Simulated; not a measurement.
**BSiGeH (singlet): the correlation ladder, cc-pVDZ**

Aim: climb from Hartree-Fock through coupled cluster and multireference methods for BSiGeH (singlet) at one geometry and basis, and see what each rung misses.

The runs use an electronic-structure code, Gaussian basis; cc-pVDZ, core rule «outside noble gas», up to 20 orbitals frozen.

Plan: UHF; CCSD(T) on RHF; CCSD(T) on UHF; BCCD(T) on RHF; CISD; CCSDT(Q) on RHF; CCSDT(Q) on UHF; CASSCF and MRCISD+Q, 8 electrons in 8 orbitals; CASSCF and NEVPT4(SD), 8 electrons in 8 orbitals; CASSCF and NEVPT2, 8 electrons in 8 orbitals.

18 further runs of the same task are left out: 4 that didn't finish, 14 set aside as unsound or not needed.

**1. The system**

The geometry is a PBE0/def2-TZVP stationary point (not a proven minimum). No spin-orbit coupling is included. The filled d shell of Ge may be among the frozen orbitals whatever the setting's name suggests; the logs give the count.

4 atoms, charge 0, spin multiplicity 1.

Atoms are counted from 1 here; the program's logs count them from 0.

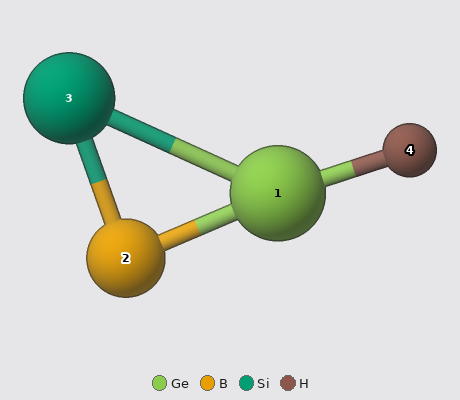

The geometry (germanium green, boron amber, silicon teal, hydrogen brown); atoms are numbered from 1 in the order of the file.

As a file:

```
Ge    0.0000   -0.0560    0.7455
B     0.0000    1.1811   -0.5922
Si    0.0000   -0.2743   -1.7702
H     0.0000   -0.9913    1.9552
```

In the tables R marks a restricted determinant and U an unrestricted one; 'frontier' is the active space of 8 electrons in 8 orbitals; energies count from the table's Hartree-Fock row.

**2. UHF**

File in.yaml:

```yaml
crystal:
  periodic: [false, false, false]
  atoms:
    - {symbol: Ge, position_ang: [0.000000, -0.055980, 0.745454]}
    - {symbol: B, position_ang: [0.000000, 1.181124, -0.592218]}
    - {symbol: Si, position_ang: [0.000000, -0.274288, -1.770241]}
    - {symbol: H, position_ang: [0.000000, -0.991342, 1.955236]}
basis:
  gaussian: {orbitals: cc-pVDZ}
magnetization: {spin_polarized: true, initial_magnetization: 0}
hamiltonian: {xc: hf}
output: {orbitals: {seedname: orbitals}}
```

Launch:

```console
dft run in.yaml --threads 1 --pin off --events-out ev --progress --plain --max-ram 2393MiB
```

Standard output:

```text
Functional definition: HF
  name "HF"
  cite "Fock, Z. Phys. 61, 126 (1930) doi:10.1007/BF01340294"
  parent pbe
  exchange = exact_x
  correlation = 0
688 factors; integrals over basis functions are off by at most 8.6e-4 eV
mean field evaluation 1: about -65017.1614 eV, gradient 1.0e1 eV
mean field evaluation 2: about -65017.2125 eV, gradient 1.0e1 eV
mean field evaluation 4: about -65018.2539 eV, gradient 2.1e0 eV
mean field evaluation 8: about -65018.3268 eV, gradient 2.1e-1 eV
mean field evaluation 16: about -65018.3741 eV, gradient 5.6e-1 eV
mean field evaluation 32: about -65018.3464 eV, gradient 4.4e-1 eV
mean field evaluation 64: about -65018.1825 eV, gradient 1.2e0 eV
mean field evaluation 96: about -65018.3450 eV, gradient 6.1e-1 eV
mean field evaluation 128: about -65018.3511 eV, gradient 6.6e-1 eV
mean field evaluation 160: about -65017.2634 eV, gradient 4.8e0 eV
mean field evaluation 192: about -65017.1610 eV, gradient 1.0e1 eV
mean field -65018.42121264 eV, -2389.3829084956 hartree, gradient 1.7e-5 eV, S^2 0.502204; 3 other end points of the search recorded, 0 dependent functions left out
reference -65018.42121264 eV, -2389.3829084956 hartree; 26, 26 occupied and 38, 38 virtual orbitals, 688 factors
Total energy: -65018.42121264 eV, -2389.3829084956 hartree
```

It took 4.5 s on 1 thread of Arm Neoverse V2, shared host.

From the report: ⟨S²⟩ of the determinant 0.502 (pure singlet: 0.00). The determinant is far from a pure spin state, so its energy mixes those of several spin states (harmless only where they are near-degenerate, as at dissociation).

The unrestricted solution breaks the spin symmetry, so the restricted determinant is unstable here.

**3. CCSD(T) on RHF**

in.yaml, as its differences from that of step 2:

```diff
@@ -9,4 +9,3 @@
   gaussian: {orbitals: cc-pVDZ}
-magnetization: {spin_polarized: true, initial_magnetization: 0}
-hamiltonian: {xc: hf}
-output: {orbitals: {seedname: orbitals}}
+magnetization: {spin_polarized: false}
+correlation: {method: ccsd_t, electrons: outside_noble_gas}
```

The command is unchanged.

Standard output (excerpt; [...] marks lines left out):

```text
Functional definition: HF
  name "HF"
  cite "Fock, Z. Phys. 61, 126 (1930) doi:10.1007/BF01340294"
  parent pbe
[...]
688 factors; integrals over basis functions are off by at most 8.6e-4 eV
[...]
mean field -65018.32924472 eV, -2389.3795287369 hartree, gradient 9.1e-6 eV, S^2 0.000000; 0 other end points of the search recorded, 0 dependent functions left out; unrestricted orbitals would lower it
20 core orbitals not correlated: weight in the atoms' cores, before any rotation towards them, 0.999 or more for the frozen orbitals, at most 0.001 for the correlated occupied ones
reference -65018.32924472 eV, -2389.3795287369 hartree; 6, 6 occupied and 38, 38 virtual orbitals, 688 factors
second order -7.03270349 eV of doubles, -0.00000000 eV of singles
cycle   1  -7.26920795 eV  change   -2.4e-1 eV  update   1.1e-1
[...]
cycle  12  -7.70986811 eV  change    3.0e-6 eV  update   7.3e-6
perturbative correction -0.54619251 eV, -0.0200722047 hartree
Total energy: -65026.58530534 eV, -2389.6829333688 hartree
```

It took 1.3 s on 1 thread of Arm Neoverse V2, shared host.

From the report: correlation -8.2561 eV; T1 0.022; largest double amplitude 0.09.

**4. CCSD(T) on UHF**

in.yaml, as its differences from that of step 3:

```diff
@@ -9,3 +9,3 @@
   gaussian: {orbitals: cc-pVDZ}
-magnetization: {spin_polarized: false}
+magnetization: {spin_polarized: true, initial_magnetization: 0}
 correlation: {method: ccsd_t, electrons: outside_noble_gas}
```

Same command.

Standard output (excerpt; [...] marks lines left out):

```text
Functional definition: HF
  name "HF"
  cite "Fock, Z. Phys. 61, 126 (1930) doi:10.1007/BF01340294"
  parent pbe
[...]
688 factors; integrals over basis functions are off by at most 8.6e-4 eV
[...]
mean field -65018.42121264 eV, -2389.3829084956 hartree, gradient 2.7e-6 eV, S^2 0.502202; 15 other end points of the search recorded, 0 dependent functions left out
determinant -65018.42121264 eV, -2389.3829084956 hartree, with singles and doubles -65025.99672961 eV, -2389.6613036094 hartree
determinant -65016.48171186 eV, -2389.3116331569 hartree, with singles and doubles -65023.31530184 eV, -2389.5627629566 hartree
determinant -65016.45207660 eV, -2389.3105440809 hartree, with singles and doubles -65023.68522224 eV, -2389.5763572803 hartree
determinant -65016.35659922 eV, -2389.3070353522 hartree, with singles and doubles -65023.41599565 eV, -2389.5664633859 hartree
[...]
determinant -65014.93837058 eV, -2389.2549164108 hartree, with singles and doubles -65021.28389381 eV, -2389.4881100882 hartree
determinant -65018.32924472 eV, -2389.3795287369 hartree, with singles and doubles -65026.03959290 eV, -2389.6628788064 hartree
determinant -65018.42121264 eV, -2389.3829084956 hartree, with singles and doubles -65026.01138189 eV, -2389.6618420711 hartree
determinant -65018.32924472 eV, -2389.3795287369 hartree, with singles and doubles -65026.03911344 eV, -2389.6628611867 hartree
20 core orbitals not correlated: weight in the atoms' cores, before any rotation towards them, 0.999 or more for the frozen orbitals, at most 0.001 for the correlated occupied ones
reference -65018.42121264 eV, -2389.3829084956 hartree; 6, 6 occupied and 38, 38 virtual orbitals, 688 factors
second order -6.42053277 eV of doubles, -0.00000000 eV of singles
cycle   1  -7.59016888 eV  change    3.8e-7 eV  update   1.7e-6
perturbative correction -0.52120338 eV, -0.0191538710 hartree
Total energy: -65026.53258490 eV, -2389.6809959281 hartree
```

It took 22 s on 1 thread of Arm Neoverse V2, shared host.

From the report: ⟨S²⟩ of the determinant 0.502 (pure singlet: 0.00); correlation -8.1114 eV; T1 0.078; largest double amplitude 0.10. The determinant is far from a pure spin state, so its energy mixes those of several spin states (harmless only where they are near-degenerate, as at dissociation).

**5. BCCD(T) on RHF**

in.yaml, as its differences from that of step 4:

```diff
@@ -9,3 +9,3 @@
   gaussian: {orbitals: cc-pVDZ}
-magnetization: {spin_polarized: true, initial_magnetization: 0}
-correlation: {method: ccsd_t, electrons: outside_noble_gas}
+magnetization: {spin_polarized: false}
+correlation: {method: bccd_t, electrons: outside_noble_gas}
```

Launched as before.

Standard output (excerpt; [...] marks lines left out):

```text
Functional definition: HF
  name "HF"
  cite "Fock, Z. Phys. 61, 126 (1930) doi:10.1007/BF01340294"
  parent pbe
[...]
688 factors; integrals over basis functions are off by at most 8.6e-4 eV
[...]
mean field -65018.32924472 eV, -2389.3795287369 hartree, gradient 9.1e-6 eV, S^2 0.000000; 0 other end points of the search recorded, 0 dependent functions left out; unrestricted orbitals would lower it
20 core orbitals not correlated: weight in the atoms' cores, before any rotation towards them, 0.999 or more for the frozen orbitals, at most 0.001 for the correlated occupied ones
reference -65018.32924472 eV, -2389.3795287369 hartree; 6, 6 occupied and 38, 38 virtual orbitals, 688 factors
second order -7.03270349 eV of doubles, -0.00000000 eV of singles
cycle   1  -7.28411987 eV  change   -2.5e-1 eV  update   1.1e-1
[...]
cycle  12  -7.68497161 eV  change    4.8e-6 eV  update   1.2e-5
perturbative correction -0.57691131 eV, -0.0212010994 hartree
Total energy: -65026.59112763 eV, -2389.6831473338 hartree
```

Run time: 1.5 s. Hardware: 1 thread of Arm Neoverse V2, shared host.

From the report: correlation -8.2619 eV; largest double amplitude 0.09.

**6. CISD**

in.yaml, as its differences from that of step 5:

```diff
@@ -9,3 +9,2 @@
   gaussian: {orbitals: cc-pVDZ}
-magnetization: {spin_polarized: false}
-correlation: {method: bccd_t, electrons: outside_noble_gas}
+correlation: {active_space: {ras: {orbitals: [6, 0, 38], electrons: 12, max_holes: 2, max_particles: 2}, fixed_orbitals: true}}
```

The command is unchanged.

Standard output:

```text
Functional definition: HF
  name "HF"
  cite "Fock, Z. Phys. 61, 126 (1930) doi:10.1007/BF01340294"
  parent pbe
  exchange = exact_x
  correlation = 0
688 factors; integrals over basis functions are off by at most 8.6e-4 eV
mean field evaluation 1: about -65017.1614 eV, gradient 1.5e1 eV
mean field evaluation 2: about -65017.2125 eV, gradient 1.5e1 eV
mean field evaluation 4: about -65018.2539 eV, gradient 3.0e0 eV
mean field evaluation 8: about -65018.3288 eV, gradient 1.3e-1 eV
mean field -65018.32924472 eV, -2389.3795287369 hartree, gradient 9.1e-6 eV, S^2 0.000000; 0 other end points of the search recorded, 0 dependent functions left out
reference -65018.32924472 eV, -2389.3795287369 hartree; 26, 26 occupied and 38, 38 virtual orbitals, 688 factors
state -65025.09954356 eV, -2389.6283326304 hartree
Total energy: -65025.09954356 eV, -2389.6283326304 hartree
```

Wall time 1.5 s (1 thread of Arm Neoverse V2, shared host).

From the report: 38,785 determinants.

**7. CCSDT(Q) on RHF**

in.yaml, as its differences from that of step 6:

```diff
@@ -9,2 +9,3 @@
   gaussian: {orbitals: cc-pVDZ}
-correlation: {active_space: {ras: {orbitals: [6, 0, 38], electrons: 12, max_holes: 2, max_particles: 2}, fixed_orbitals: true}}
+magnetization: {spin_polarized: false}
+correlation: {method: ccsdt_q, electrons: outside_noble_gas}
```

Launched as before.

Standard output (excerpt; [...] marks lines left out):

```text
Functional definition: HF
  name "HF"
  cite "Fock, Z. Phys. 61, 126 (1930) doi:10.1007/BF01340294"
  parent pbe
[...]
1250 factors; integrals over basis functions are off by at most 2.1e-7 eV
[...]
mean field -65018.32934962 eV, -2389.3795325922 hartree, gradient 8.3e-6 eV, S^2 0.000000; 0 other end points of the search recorded, 0 dependent functions left out; unrestricted orbitals would lower it
20 core orbitals not correlated: weight in the atoms' cores, before any rotation towards them, 0.999 or more for the frozen orbitals, at most 0.001 for the correlated occupied ones
reference -65018.32934962 eV, -2389.3795325922 hartree; 6, 6 occupied and 38, 38 virtual orbitals, 1250 factors
second order -7.03273283 eV of doubles, -0.00000000 eV of singles
cycle   1  -7.26921186 eV  change   -2.4e-1 eV  update   1.4e-1
[...]
cycle  17  -8.27827813 eV  change    2.2e-7 eV  update   8.1e-7
perturbative correction -0.05778454 eV, -0.0021235425 hartree
Total energy: -65026.66541229 eV, -2389.6858772448 hartree
```

It took 11 s on 1 thread of Arm Neoverse V2, shared host; peak memory 0.27 GiB.

From the report: correlation -8.3361 eV; T1 0.024; largest double amplitude 0.11.

(Part 1 of 2 ends here.)
